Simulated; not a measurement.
Read the following structure.

```cif
data_structure
_symmetry_space_group_name_H-M 'P 1'
_symmetry_Int_Tables_number 1
_cell_length_a 4.1914
_cell_length_b 4.1914
_cell_length_c 29.9287
_cell_angle_alpha 90.000
_cell_angle_beta 90.000
_cell_angle_gamma 120.000
_cell_volume 455.33
loop_
_atom_site_label
_atom_site_type_symbol
_atom_site_fract_x
_atom_site_fract_y
_atom_site_fract_z
_atom_site_occupancy
Bi1 Bi 0.66667 0.33333 0.73177 1
Bi2 Bi 0.66667 0.33333 0.93490 1
Se1 Se 0.00000 0.00000 0.00000 1
Se2 Se 0.33333 0.66667 0.88238 1
Se3 Se 0.00000 0.00000 0.78428 1
Bi3 Bi 0.33333 0.66667 0.06510 1
Bi4 Bi 0.33333 0.66667 0.26823 1
Se4 Se 0.66667 0.33333 0.33333 1
Se5 Se 0.00000 0.00000 0.21572 1
Se6 Se 0.66667 0.33333 0.11762 1
Bi5 Bi 0.00000 0.00000 0.39844 1
Bi6 Bi 0.00000 0.00000 0.60156 1
Se7 Se 0.33333 0.66667 0.66667 1
Se8 Se 0.66667 0.33333 0.54905 1
Se9 Se 0.33333 0.66667 0.45095 1
```

Q: Say what kind of structure these coordinates give.

A: Chemical formula Bi2Se3. It is rhombohedral (trigonal R), space group R-3m (No. 166). Content of the cell: 6 Bi, 9 Se (Z = 3). The polyhedra are BiSe6 octahedra; they share corners and edges. The coordination shell of Bi holds six Se in a distorted octahedral arrangement at 2.89 to 3.11 Å. Se takes two kinds of site: 3a with six Bi in a distorted octahedral arrangement at 3.11 Å; 6c with three Bi in a trigonal pyramidal arrangement at 2.89 Å. The contacts within bonding distance build Bi2Se3 layers parallel to (001).

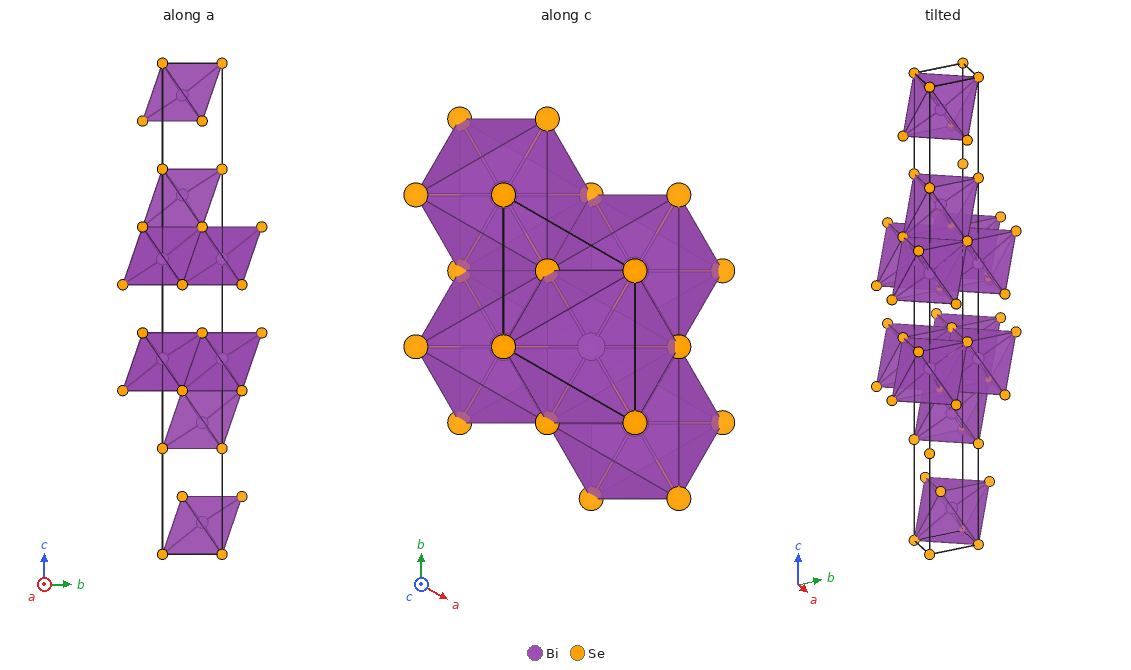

This polyhedral model is shown along the a axis, along the c axis and slightly off an axis. One conventional unit cell is outlined, and atoms on its boundary appear in each equivalent place. Some atoms of the next cells are drawn as well. Colours: bismuth purple, selenium orange.

Its origin is a structure listed in the Materials Project. Earlier steps of the study, as a rule a relaxation of our own, may have changed the cell and positions, so they can lie some per cent off the listed ones. A calculation with the program used it as input.

The PBEsol single point behind this (5 atoms in its input) took 4.3 s (wall time) on 4 threads of Intel Xeon Platinum 8375C (Ice Lake), with a peak memory of 0.61 GiB. The command was `dft run input.yaml --threads 4 --pin off --max-ram 10240MiB --backend cpu --events-out ev --progress --plain --runs-dir out`. The host was shared with other jobs. The program was a development build.
